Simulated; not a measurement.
# Phonons of LiBr

LiBr in the cubic space group Fm3̄m, a = 5.510 Å. The phonons were computed with PBE in Quantum ESPRESSO and phonopy by finite displacements in a 3 × 3 × 3 supercell (a plane-wave cutoff of 612 eV and 6 × 6 × 6 k-points for the unit cell), at the computed lattice constants. The density of states beside it is slightly smoothed.

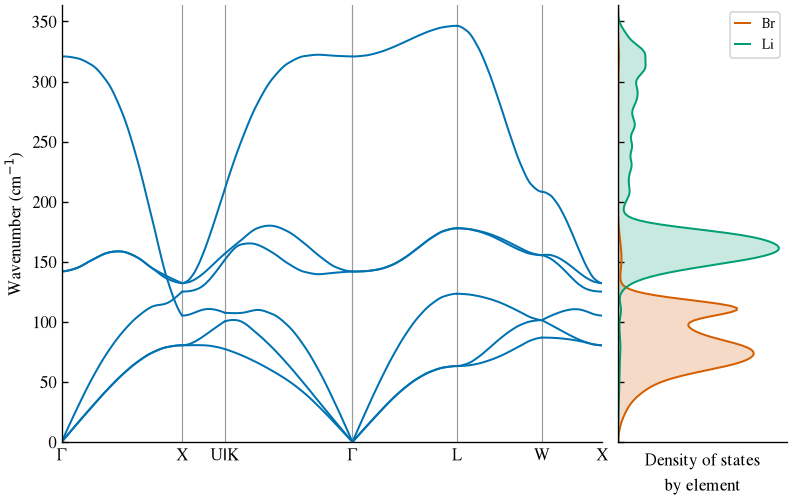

With two atoms in the primitive cell there are six branches, three of them acoustic. In the lowest 30 % of the frequency range Br has 98 % of the density of states, in the highest quarter Li has 98 %. The slopes of the acoustic branches next to Γ give speeds of sound towards X of 2.0 km/s for the two transverse waves and 3.6 km/s for the longitudinal one. Along Γ–X, for example, the two lowest branches coincide: they are the transverse acoustic pair, which reaches 80.5 cm⁻¹ at X. The zero-point energy comes to 26.0 meV per atom. Close to Γ the long-range electric field of the longitudinal optical vibrations matters: towards X the highest mode starts at 321 cm⁻¹, while without that field no zone-centre mode would lie above 142 cm⁻¹.

Measured cost of this study's runs, whether or not they are used above (PBE, LiBr, cutoff 45 Ry), on shared hosts:

| program | run | atoms | k-mesh | supercell | hardware | runs | wall time |
| --- | --- | --- | --- | --- | --- | --- | --- |
| Quantum ESPRESSO's pw.x | SCF | 2 | 6×6×6 | – | 8 MPI ranks of Arm Neoverse V1 | 1 | 1.6 s |
| Quantum ESPRESSO's pw.x | cell relaxation | 2 | 8×8×8 | – | 8 MPI ranks of Arm Neoverse V1 | 1 | 8.4 s |
| Quantum ESPRESSO's pw.x | SCF | 2 | 8×8×8 | – | 8 MPI ranks of Arm Neoverse V1 | 1 | 2.3 s |
| Quantum ESPRESSO's ph.x | phonons by linear response | 2 | 8×8×8 | – | 8 MPI ranks of Arm Neoverse V1 | 1 | 25 s |
| Quantum ESPRESSO's pw.x | SCF | 54 in the unit cell | 2×2×2 | 3×3×3 | 4 MPI ranks of Arm Neoverse V1 | 2 | 21 to 22 min each |

Each time is that of one step. Some steps read the files of earlier runs, which need not all be listed here.

[This study's Quantum ESPRESSO runs used version 7.5.]
